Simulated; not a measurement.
# TiSi₂ with a Si vacancy: what is left of the bands

TiSi₂ (space group Cmcm) with one Si atom missing from a supercell that would hold 24 atoms, 16 of them Si. Each dot is a state of the changed cell, its area the share of a small-cell state at that wave vector; grey lines are the bands of the unchanged cell, joined by number, so that crossings can look like narrow gaps. Taken from a PBE calculation by the program (a plane-wave cutoff of 420 eV and 4 × 6 × 6 k-points). Zero is the Fermi level.

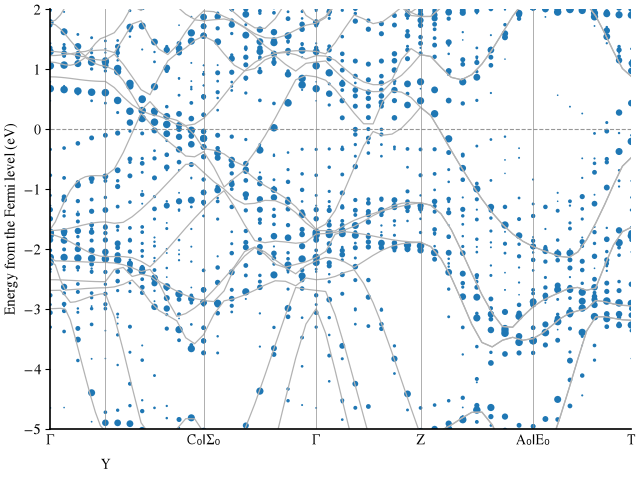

The thin lines are moved up by 0.40 eV to bring them onto the weight. Below the Fermi level, down to −5.0 eV, 24 % of the weight still sits in levels that hold at least 0.8 of a state (levels at one energy counted together); 47 % is spread over levels that hold less than half. So the vacancy mixes the small cell's wave vectors strongly. One arrangement in one small supercell stands for many here, so single split levels mean little. Whether TiSi₂ takes this structure at room conditions isn't tested here. Spin–orbit coupling is left out.

Wall times of the underlying runs (PBE, cutoff 420 eV), all on 2 threads of Arm Neoverse V2, shared host:

| run | formula | atoms | k-mesh | dense mesh | wall time |
| --- | --- | --- | --- | --- | --- |
| SCF, bands and DOS | TiSi2 | 6 | 12×12×12 | 16×16×16 | 42 s |
| SCF, states at listed k-points and DOS | Ti8Si15 | 23 | 4×6×6 | – | 3 min |
